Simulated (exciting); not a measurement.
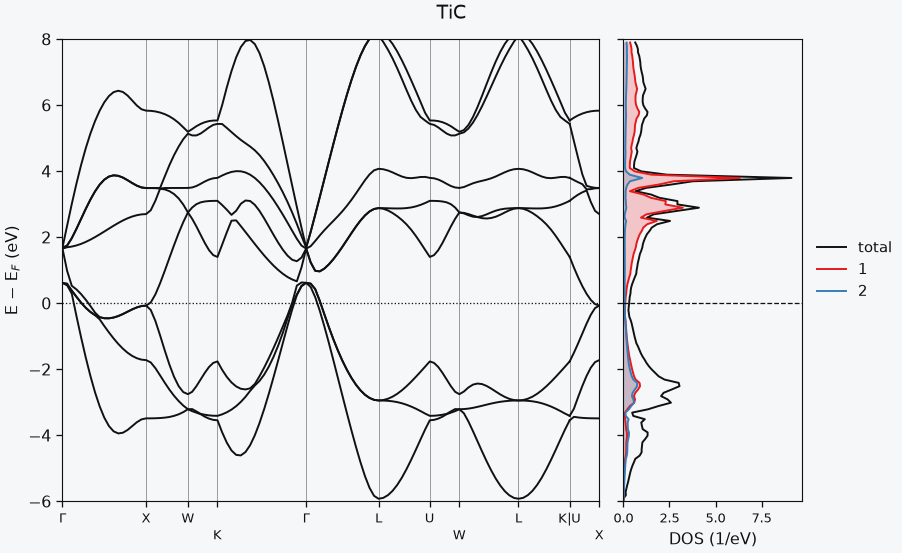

Band structure and density of states. Energies are counted from the Fermi level. The partial curves are projected inside the muffin-tin spheres; the rest of the total lies in parts that aren't drawn and between the spheres.

The material is rocksalt TiC, space group Fm-3m (No. 225), 2 atoms in the primitive cell; cubic a = 4.331 Å.

Method: PBEsol, all-electron LAPW+lo, shipped species files, valence relativity iora*, no spin polarisation, no spin-orbit coupling, 11×11×11 k mesh, Gaussian smearing of 0.14 eV (exciting).

The numbered curves are projections. Which is which? The candidates: C p, Ti d.

Answer. 1 is Ti d; 2 is C p.

Is there a gap at the Fermi level?

Answer. A metal: 4 bands cross the Fermi level along this path.

The cell is a database's computed one. Bands are joined in order of energy, so crossings between the computed points show as kinks or gaps.

Timing: the PBEsol band structure behind this (2 atoms in its input) took 68 s of wall time on one thread of Intel Xeon 6975P-C (Granite Rapids). The host was shared with other jobs, which can slow a run.
